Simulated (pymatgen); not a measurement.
# NaCr₃O₈ in two crystal structures

NaCr₃O₈ is shown here in two structures: monoclinic C2/m with a = 8.713 Å, b = 5.549 Å, c = 7.028 Å and β = 90.1°, and orthorhombic Pnnm with a = 6.729 Å, b = 8.665 Å and c = 5.576 Å; both cells were computed by DFT. Both X-ray powder patterns were calculated from the crystal structure from 0° to 45° for Cu Kα₁ radiation (1.5406 Å) (kinematic theory, neutral, spherical atoms, the atoms at rest). Lines under 2 % of the strongest are left out.

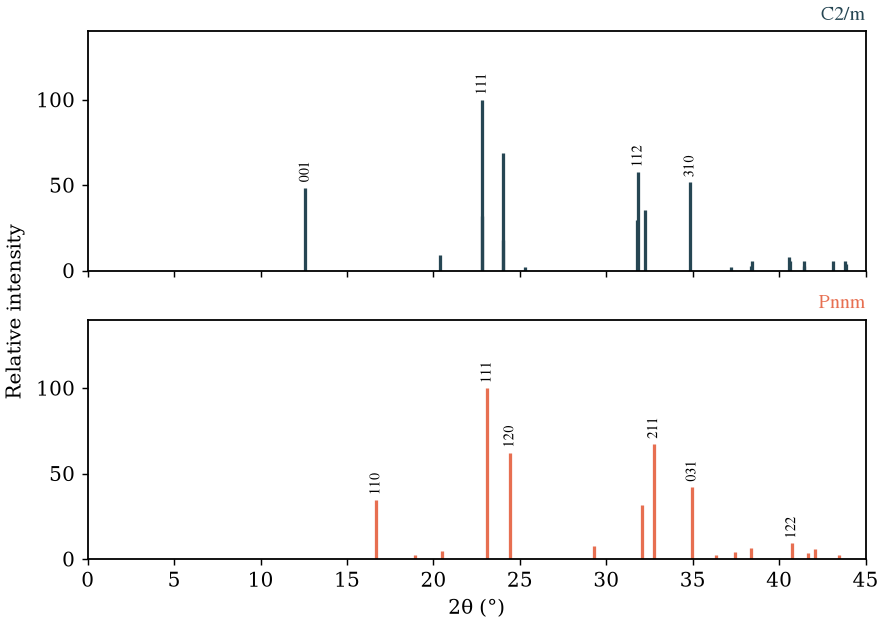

A line at 12.58° (48 %) points to C2/m: Pnnm has none within 0.6° of it. A line at 16.67° (35 %) points to Pnnm: C2/m has none within 0.6° of it. The C2/m form takes 14.2 Å³ an atom, the Pnnm form 13.5 Å³. The simulation doesn't tell which of the two is stable.

Measured cost of the runs behind these results (pymatgen, X-ray powder pattern, NaCr3O8): 2 runs, 2.5 to 2.6 s each, on 1 thread of AMD EPYC 7R43 (Zen 3), shared host.
